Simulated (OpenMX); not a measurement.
```yaml
crystal:
  lattice:
    - [2.94609, 0.00000, 0.00000]
    - [-1.47305, 2.55139, 0.00000]
    - [0.00000, 0.00000, 24.60493]
  atoms:
    - { symbol: Ag, position: [0.00000, 0.00000, 0.30482] }
    - { symbol: Ag, position: [0.66667, 0.33333, 0.40237] }
    - { symbol: Ag, position: [0.33333, 0.66667, 0.49992] }
    - { symbol: Ag, position: [0.66667, 0.33333, 0.59763] }
    - { symbol: Ag, position: [0.33333, 0.66667, 0.69518] }
```

All numbers below come from OpenMX 3.8.5, Kohn-Sham DFT of a periodic cell, PBE, OpenMX 2013 PBE set.

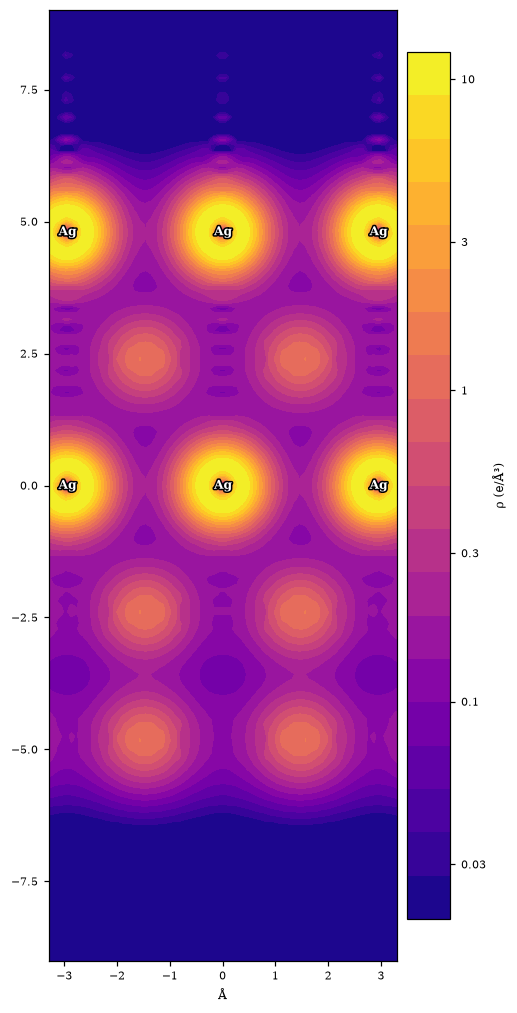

Ag (slab). Valence charge density (pseudo) on the (11̄0) plane of the calculation cell, a cut from vacuum to vacuum.

The density is the valence pseudo-density of a pseudopotential calculation; it isn't the true density close to the nuclei.

**Read the bonding off the picture.**

The section cuts through Ag sites.
Atoms just off the plane (Ag, 0.9 Å away) can leave unmarked features too.
Ag–Ag (2.95 Å): the density is about 0.19 e/Å³ at the midpoint.
The density dies away to nearly zero in the vacuum.

Run time: the PBE single point behind this (5 atoms in its input) took 3 min on one thread of Arm Neoverse V2. Command: `openmx Ag.dat -nt 1 > Ag.std`. The host was shared with other jobs.
